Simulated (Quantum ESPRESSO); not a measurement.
# GaSb (F-43m): modes at Γ and the response to a field, part 2 of 4

Which modes does GaSb (F-43m) have at the zone centre?

Quantum ESPRESSO 7.5; DFT LDA, scalar-relativistic, plane waves, GBRV ultrasoft pseudopotentials.

So far. Step 2 (A first look): A gap of 0.46 eV opens on this mesh, so the crystal is taken as an insulator; the start stands at -1.9 GPa. Step 4 (Ground state): The cell stands at -0.072 GPa, close enough for phonons.

The database entry behind the starting cell differs from later determinations by our own check (about 0.4 % long), so it need not match the best structure at ambient conditions.

## (5) Linear response at Γ

At q = 0 one unit cell holds all displacements; symmetry groups them into irreducible representations that are solved one by one. The response to a field gives ε∞ and the Born charges, which polar modes need.

ph.in reads:

```
phonons
&INPUTPH
  prefix = 'x'
  outdir = './tmp'
  fildyn = 'g.dyn'
  tr2_ph = 1.0d-18
  epsil  = .true.
/
0.000000000000 0.000000000000 0.000000000000
```

The run is started by

```sh
$ OMP_NUM_THREADS=1 mpirun -n 4 ph.x -nk 4 -in ph.in > ph.out
```

Log:

```text
[banners, grids, parts of the stress and lines that vanish by symmetry left out]
[banner, memory and clock lines left out]
Program PHONON v.7.5

     ./tmp/x.save/

     IMPORTANT: XC functional enforced from input :
     Exchange-correlation= PZ
                           (   1   1   0   0   0   0   0)
     Any further DFT definition will be discarded
     Please, verify this is what you really want

     G-vector sticks info

     Check: negative core charge=   -0.000001
     Reading collected, re-writing distributed wavefunctions in ./tmp/

     Number and degeneracy of irreps per q-point
       N         xq(1)         xq(2)         xq(3)   N irreps
       1   0.000000000   0.000000000   0.000000000       2
        3   3

     Calculation of q =    0.0000000   0.0000000   0.0000000

     phonons

     bravais-lattice index     =            2
     lattice parameter (alat)  =      11.4277  a.u.
     unit-cell volume          =     373.0948 (a.u.)^3
     number of atoms/cell      =            2
     number of atomic types    =            2
     kinetic-energy cut-off    =      50.0000  Ry
     charge density cut-off    =     400.0000  Ry
     convergence threshold     =      1.0E-18
     beta                      =       0.7000
     number of iterations used =            4
     Exchange-correlation= PZ
                           (   1   1   0   0   0   0   0)

     celldm(1)=   11.42772  celldm(2)=    0.00000  celldm(3)=    0.00000
     celldm(4)=    0.00000  celldm(5)=    0.00000  celldm(6)=    0.00000

     crystal axes: (cart. coord. in units of alat)
               a(1) = ( -0.5000  0.0000  0.5000 )
               a(2) = (  0.0000  0.5000  0.5000 )
               a(3) = ( -0.5000  0.5000  0.0000 )

     reciprocal axes: (cart. coord. in units 2 pi/alat)
               b(1) = ( -1.0000 -1.0000  1.0000 )
               b(2) = (  1.0000  1.0000  1.0000 )
               b(3) = ( -1.0000  1.0000 -1.0000 )

     Atoms inside the unit cell:

     Cartesian axes

     site n.  atom      mass           positions (alat units)
        1  Ga     69.7230   tau(    1) = (    0.00000    0.00000    0.00000  )
        2  Sb    121.7600   tau(    2) = (   -0.25000    0.25000    0.25000  )

     Computing dynamical matrix for
                    q = (   0.0000000   0.0000000   0.0000000 )

     25 Sym.Ops. (with q -> -q+G )

     G cutoff = 1323.1823  (  50557 G-vectors)     FFT grid: ( 54, 54, 54)
     G cutoff =  661.5911  (  17933 G-vectors)  smooth grid: ( 40, 40, 40)
     number of k points=    60
                       cart. coord. in units 2pi/alat
        k(    1) = (  -0.0625000   0.0625000   0.0625000), wk =   0.0078125
        k(    2) = (  -0.1875000   0.1875000  -0.0625000), wk =   0.0234375
        k(    3) = (  -0.3125000   0.3125000  -0.1875000), wk =   0.0234375
        [... further k-points left out ...]

     PseudoPot. # 1 for Ga read from file:
     ./pseudo/Ga.upf
     Pseudo is Ultrasoft + core correction, Zval = 19.0
     Using radial grid of  871 points,  6 beta functions with:
                l(1) =   0
                l(2) =   0
                l(3) =   1
                l(4) =   1
                l(5) =   2
                l(6) =   2
     Q(r) pseudized with  8 coefficients,  rinner =    1.250   1.250   1.250
                                                       1.250   1.250

     PseudoPot. # 2 for Sb read from file:
     ./pseudo/Sb.upf
     Pseudo is Ultrasoft + core correction, Zval = 15.0
     Using radial grid of  891 points,  6 beta functions with:
                l(1) =   0
                l(2) =   0
                l(3) =   1
                l(4) =   1
                l(5) =   2
                l(6) =   2
     Q(r) pseudized with  8 coefficients,  rinner =    1.350   1.350   1.350
                                                       1.350   1.350

     Mode symmetry, T_d (-43m)  point group:

     Electric field:
     Dielectric constant
     Born effective charges as d Force / d E

     Atomic displacements:
     There are    2 irreducible representations

     Representation     1      3 modes -  To be done

     Representation     2      3 modes -  To be done

     Alpha used in Ewald sum =   2.8000

     Electric Fields Calculation

      iter #   1   av.it.:   9.0
      thresh= 1.000E-02 alpha_mix =  0.700 |ddv_scf|^2 =  6.021E-08

      iter #   2   av.it.:  21.6
      thresh= 2.454E-05 alpha_mix =  0.700 |ddv_scf|^2 =  3.829E-09

      iter #   3   av.it.:  21.1
      thresh= 6.188E-06 alpha_mix =  0.700 |ddv_scf|^2 =  7.728E-11

      iter #   4   av.it.:  21.7
      thresh= 8.791E-07 alpha_mix =  0.700 |ddv_scf|^2 =  1.498E-12

      iter #   5   av.it.:  20.8
      thresh= 1.224E-07 alpha_mix =  0.700 |ddv_scf|^2 =  3.269E-14

      iter #   6   av.it.:  21.4
      thresh= 1.808E-08 alpha_mix =  0.700 |ddv_scf|^2 =  9.386E-17

      iter #   7   av.it.:  22.3
      thresh= 9.688E-10 alpha_mix =  0.700 |ddv_scf|^2 =  5.312E-18

      iter #   8   av.it.:  22.2
      thresh= 2.305E-10 alpha_mix =  0.700 |ddv_scf|^2 =  4.327E-20

     End of electric fields calculation

          Dielectric constant in cartesian axis

          (      19.051085823      -0.000000000      -0.000000000 )
          (      -0.000000000      19.051085823       0.000000000 )
          (      -0.000000000       0.000000000      19.051085823 )

          Effective charges (d Force / dE) in cartesian axis without acoustic sum rule applied (asr)

           atom    1  Ga    Mean Z*:        1.66796
      Ex  (        1.66796        0.00000       -0.00000 )
      Ey  (        0.00000        1.66796        0.00000 )
      Ez  (       -0.00000        0.00000        1.66796 )
           atom    2  Sb    Mean Z*:       -1.68069
      Ex  (       -1.68069        0.00000        0.00000 )
      Ey  (        0.00000       -1.68069        0.00000 )
      Ez  (        0.00000        0.00000       -1.68069 )

          Effective charges Sum: Mean:       -0.01272
             -0.01272        0.00000       -0.00000
              0.00000       -0.01272        0.00000
              0.00000        0.00000       -0.01272

          Effective charges (d Force / dE) in cartesian axis with asr applied:
           atom    1  Ga    Mean Z*:        1.67432
      E*x (        1.67432        0.00000       -0.00000 )
      E*y (        0.00000        1.67432        0.00000 )
      E*z (       -0.00000       -0.00000        1.67432 )
           atom    2  Sb    Mean Z*:       -1.67432
      E*x (       -1.67432       -0.00000        0.00000 )
      E*y (       -0.00000       -1.67432        0.00000 )
      E*z (        0.00000        0.00000       -1.67432 )

     Representation #   1 modes #   1   2   3

     Self-consistent Calculation

      iter #   1   av.it.:  10.7
      thresh= 1.000E-02 alpha_mix =  0.700 |ddv_scf|^2 =  1.271E-06

      iter #   2   av.it.:  21.7
      thresh= 1.127E-04 alpha_mix =  0.700 |ddv_scf|^2 =  1.609E-07

      iter #   3   av.it.:  21.4
      thresh= 4.011E-05 alpha_mix =  0.700 |ddv_scf|^2 =  1.827E-10

      iter #   4   av.it.:  22.2
      thresh= 1.352E-06 alpha_mix =  0.700 |ddv_scf|^2 =  2.305E-12

      iter #   5   av.it.:  22.6
      thresh= 1.518E-07 alpha_mix =  0.700 |ddv_scf|^2 =  9.325E-14

      iter #   6   av.it.:  22.6
      thresh= 3.054E-08 alpha_mix =  0.700 |ddv_scf|^2 =  1.280E-15

[...]
End of self-consistent calculation

     Convergence has been achieved

     Representation #   2 modes #   4   5   6

     Self-consistent Calculation

[...]
iter #   3   av.it.:  22.1
      thresh= 3.814E-05 alpha_mix =  0.700 |ddv_scf|^2 =  1.803E-09

      iter #   4   av.it.:  22.9
      thresh= 4.247E-06 alpha_mix =  0.700 |ddv_scf|^2 =  6.205E-12

      iter #   5   av.it.:  22.9
      thresh= 2.491E-07 alpha_mix =  0.700 |ddv_scf|^2 =  1.163E-13

      iter #   6   av.it.:  22.6
      thresh= 3.410E-08 alpha_mix =  0.700 |ddv_scf|^2 =  1.084E-15

      iter #   7   av.it.:  22.5
      thresh= 3.292E-09 alpha_mix =  0.700 |ddv_scf|^2 =  1.144E-16

      iter #   8   av.it.:  21.9
      thresh= 1.070E-09 alpha_mix =  0.700 |ddv_scf|^2 =  3.079E-18

      iter #   9   av.it.:  23.1
      thresh= 1.755E-10 alpha_mix =  0.700 |ddv_scf|^2 =  2.632E-20

     End of self-consistent calculation

     Convergence has been achieved

     Number of q in the star =    1
     List of q in the star:
          1   0.000000000   0.000000000   0.000000000

          Dielectric constant in cartesian axis

          (      19.051085823      -0.000000000      -0.000000000 )
          (      -0.000000000      19.051085823       0.000000000 )
          (      -0.000000000       0.000000000      19.051085823 )

          Effective charges (d Force / dE) in cartesian axis without acoustic sum rule applied (asr)

           atom    1  Ga    Mean Z*:        1.66796
      Ex  (        1.66796        0.00000       -0.00000 )
      Ey  (        0.00000        1.66796        0.00000 )
      Ez  (       -0.00000        0.00000        1.66796 )
           atom    2  Sb    Mean Z*:       -1.68069
      Ex  (       -1.68069        0.00000        0.00000 )
      Ey  (        0.00000       -1.68069        0.00000 )
      Ez  (        0.00000        0.00000       -1.68069 )

          Effective charges Sum: Mean:       -0.01272
             -0.01272        0.00000       -0.00000
              0.00000       -0.01272        0.00000
              0.00000        0.00000       -0.01272

          Effective charges (d Force / dE) in cartesian axis with asr applied:
           atom    1  Ga    Mean Z*:        1.67432
      E*x (        1.67432        0.00000       -0.00000 )
      E*y (        0.00000        1.67432        0.00000 )
      E*z (       -0.00000       -0.00000        1.67432 )
           atom    2  Sb    Mean Z*:       -1.67432
      E*x (       -1.67432       -0.00000        0.00000 )
      E*y (       -0.00000       -1.67432        0.00000 )
      E*z (        0.00000        0.00000       -1.67432 )

     Diagonalizing the dynamical matrix

     q = (    0.000000000   0.000000000   0.000000000 )

 **************************************************************************
     freq (    1) =      -0.223506 [THz] =      -7.455354 [cm-1]
     freq (    2) =      -0.223506 [THz] =      -7.455354 [cm-1]
     freq (    3) =      -0.223506 [THz] =      -7.455354 [cm-1]
     freq (    4) =       6.792438 [THz] =     226.571359 [cm-1]
     freq (    5) =       6.792438 [THz] =     226.571359 [cm-1]
     freq (    6) =       6.792438 [THz] =     226.571359 [cm-1]
 **************************************************************************

     Mode symmetry, T_d (-43m)  point group:

     freq (   1-   3) =         -7.5  [cm-1]   --> T_2  G_15 P_4   I+R
     freq (   4-   6) =        226.6  [cm-1]   --> T_2  G_15 P_4   I+R
```

It took 9.5 min on 4 MPI ranks of Arm Neoverse V2, shared host.

Numbers from this step:

```
miss of the charge sum rule                                       : 0.01273 e
largest acoustic frequency at the zone centre before the sum rule : -7.46 cm⁻¹
highest optical zone-centre mode (no LO-TO term)                  : 226.6 cm⁻¹
lowest optical zone-centre mode                                   : 226.6 cm⁻¹
mean high-frequency dielectric constant                           : 19.05
largest Born charge in size (third of the trace)                  : 1.681 e
```

Born charge (rows field, columns displacement), before the sum rule (e), principal values of the symmetric part by kind of site:

| atom | atoms with these values | low | middle | high | mean |
| --- | --- | --- | --- | --- | --- |
| Ga1 | 1 | 1.67 | 1.67 | 1.67 | 1.67 |
| Sb2 | 1 | -1.68 | -1.68 | -1.68 | -1.68 |

In full for Sb2:

```
-1.68  0.00  0.00
 0.00 -1.68  0.00
 0.00  0.00 -1.68
```

High-frequency dielectric tensor:

```
19.05  0.00  0.00
 0.00 19.05  0.00
 0.00  0.00 19.05
```

The acoustic modes at Γ come out as far as 7.5 cm⁻¹ from zero, where they should vanish, a small numerical error; the Born charges miss their sum rule by 0.013 e, which is good.

## (6) Modes with the sum rule

A rigid shift of the crystal must cost nothing, but grids and finite bases break this; the acoustic sum rule is imposed before the matrix is diagonalised again. With Born charges the intensities follow, and the static dielectric tensor.

dynmat.in reads:

```
&INPUT
  fildyn = 'g.dyn'
  asr    = 'simple'
  fileig = 'dynmat.eig'
  lperm  = .true.
/
```

The run is started by

```sh
$ dynmat.x -in dynmat.in > dynmat.out
```

Log:

```text
[banner, memory and clock lines left out]
Program DYNMAT v.7.5

     Reading Dynamical Matrix from file g.dyn
     ...Force constants read
     ...epsilon and Z* read
     A direction for q was not specified:TO-LO splitting will be absent

     Polarizability (A^3 units)
     multiply by 0.142510 for Clausius-Mossotti correction
        79.417463   -0.000000   -0.000000
        -0.000000   79.417463    0.000000
        -0.000000    0.000000   79.417463

     IR activities are in (D/A)^2/amu units

# mode   [cm-1]    [THz]      IR
    1     -0.00   -0.0000    0.0000
    2     -0.00   -0.0000    0.0000
    3      0.00    0.0000    0.0000
    4    226.70    6.7964    1.4588
    5    226.70    6.7964    1.4588
    6    226.70    6.7964    1.4588

Electronic dielectric permittivity tensor (relative, adimensional)
        19.051086   -0.000000   -0.000000
        -0.000000   19.051086    0.000000
        -0.000000    0.000000   19.051086

 ... with zone-center polar mode contributions
        20.146084    0.000000    0.000000
         0.000000   20.146084    0.000000
         0.000000    0.000000   20.146084
```

Wall time 0.47 s (1 thread).

Read from the output:

- highest optical zone-centre mode (no LO-TO term): 226.7 cm⁻¹
- lowest optical zone-centre mode: 226.7 cm⁻¹
- mean static dielectric constant: 20.15

Unit eigenvectors of the mass-weighted matrix after the sum rule; no LO-TO term. Modes at Γ, with each element's share of the kinetic energy:

| mode | frequency (cm⁻¹) | symmetry | Ga % | Sb % |
| --- | --- | --- | --- | --- |
| 1 | 0.0 | acoustic | 36 | 64 |
| 2 | 0.0 | acoustic | 36 | 64 |
| 3 | 0.0 | acoustic | 36 | 64 |
| 4 | 226.7 | T2 | 64 | 36 |
| 5 | 226.7 | T2 | 64 | 36 |
| 6 | 226.7 | T2 | 64 | 36 |

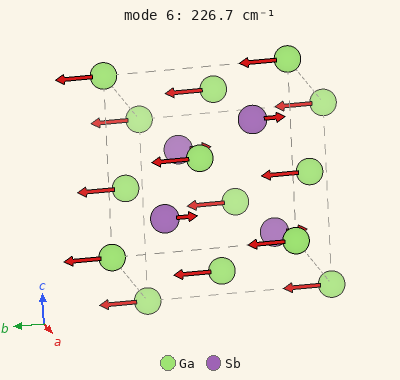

Displacement patterns of mode 6 at Γ; arrows are exaggerated. Some periodic images of atoms are drawn too.

Degenerate modes summed, no LO-TO term. Lines of the infrared spectrum (strongest = 100):

| position (cm⁻¹) | lines merged | label | IR intensity, relative |
| --- | --- | --- | --- |
| 227 | 3 | T2 | 100 |

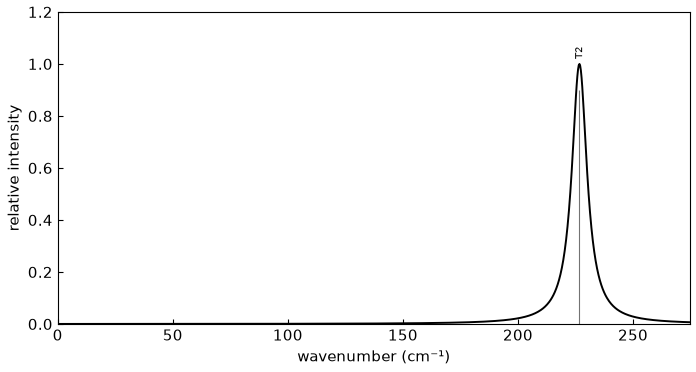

The infrared spectrum, broadened with Lorentzians of width 8 cm⁻¹; bars mark the lines.

Static dielectric tensor (ions relaxed, fixed cell):

```
20.15  0.00  0.00
 0.00 20.15  0.00
 0.00  0.00 20.15
```

The rule moves no optical mode by more than 0.2 cm⁻¹.

## (7) The LO-TO splitting (1 0 0)

A longitudinal polar mode sets up a macroscopic field that stiffens it; the term hangs on the direction from which q goes to zero.

dynmat.in reads:

```
&INPUT
  fildyn = 'g.dyn'
  asr    = 'simple'
  fileig = 'dynmat.eig'
  q(1)   = 1.0
  q(2)   = 0.0
  q(3)   = 0.0
/
```

The run is started by

```sh
$ dynmat.x -in dynmat.in > dynmat.out
```

Log:

```text
[banner, memory and clock lines left out]
Program DYNMAT v.7.5

     Reading Dynamical Matrix from file g.dyn
     ...Force constants read
     ...epsilon and Z* read

     Polarizability (A^3 units)
     multiply by 0.142510 for Clausius-Mossotti correction
        79.417463   -0.000000   -0.000000
        -0.000000   79.417463    0.000000
        -0.000000    0.000000   79.417463

     IR activities are in (D/A)^2/amu units

# mode   [cm-1]    [THz]      IR
    1     -0.00   -0.0000    0.0000
    2      0.00    0.0000    0.0000
    3      0.00    0.0000    0.0000
    4    226.70    6.7964    1.4588
    5    226.70    6.7964    1.4588
    6    233.13    6.9890    1.4588
```

Run time: 0.47 s. Hardware: 1 thread.

Numbers from this step:

```
highest mode moved by the LO-TO term : 233.1 cm⁻¹
```

Zone-centre frequencies as printed; negative means imaginary. Modes:

| mode | frequency (cm⁻¹) |
| --- | --- |
| 1 | 0 |
| 2 | 0 |
| 3 | 0 |
| 4 | 226.7 |
| 5 | 226.7 |
| 6 | 233.1 |

The field moves one mode, from 227 to 233 cm⁻¹; the others stay.

## (8) Self-consistent run for the response, volume × 0.94

Bonds stiffen under compression, so frequencies follow the volume; the atoms are not relaxed anew.

scf.in reads:

```
&CONTROL
  calculation = 'scf'
  prefix      = 'x'
  outdir      = './tmp'
  pseudo_dir  = './pseudo'
  tprnfor     = .true.
  tstress     = .true.
/
&SYSTEM
  ibrav       = 2
  celldm(1)   = 11.1944389
  nat         = 2
  ntyp        = 2
  ecutwfc     = 50.0
  ecutrho     = 400.0
  occupations = 'fixed'
  nbnd        = 19
/
&ELECTRONS
  conv_thr         = 1.0d-12
  mixing_beta      = 0.7
  electron_maxstep = 100
/
ATOMIC_SPECIES
 Ga     69.7230  Ga.upf
 Sb    121.7600  Sb.upf
ATOMIC_POSITIONS crystal
 Ga     0.000000000   0.000000000   0.000000000
 Sb     0.250000000   0.250000000   0.250000000
K_POINTS automatic
 8 8 8 1 1 1
```

The run is started by

```sh
$ OMP_NUM_THREADS=1 mpirun -n 4 pw.x -nk 4 -in scf.in > scf.out
```

Log:

```text
[banners, grids, parts of the stress and lines that vanish by symmetry left out]
[banner, memory and clock lines left out]
Program PWSCF v.7.5

[...]
kinetic-energy cutoff     =      50.0000  Ry
     charge density cutoff     =     400.0000  Ry
     scf convergence threshold =      1.0E-12
[...]
Exchange-correlation=  SLA  PZ   NOGX NOGC
                           (   1   1   0   0   0   0   0)
[...]
24 Sym. Ops. (no inversion) found
[...]
number of k points=    60
[...]
End of self-consistent calculation
[...]
highest occupied, lowest unoccupied level (ev):     9.2224    9.8371
!    total energy              =    -599.55978505 Ry
[...]
convergence has been achieved in  20 iterations
[...]
atom    1 type  1   force =    -0.00000000    0.00000000   -0.00000000
     atom    2 type  2   force =    -0.00000000    0.00000000   -0.00000000
     Total force =     0.000000     Total SCF correction =     0.000000
[...]
total   stress  (Ry/bohr**3)                   (kbar)     P=       39.55
[...]
XML data file, charge density, pseudopotentials, collected wavefunctions
```

Wall time 21 s (4 MPI ranks).

Numbers from this step:

```
volume per atom   : 25.98 Å³
pressure          : 3.955 GPa
gap on the k-mesh : 0.6147 eV
```

(Part 2 of 4 ends here.)

[Host names and launcher messages were left out of these logs when they were recorded.]

[Logs are printed without paths, hosts, clocks, repeated set-up lines and the standing remarks that a program may print on its own settings, such as how far it seeks lower states.]

[Hosts, paths, dates, database ids (printed as entryN), source tags and the programs' standing remarks are cut or masked in the printed files.]
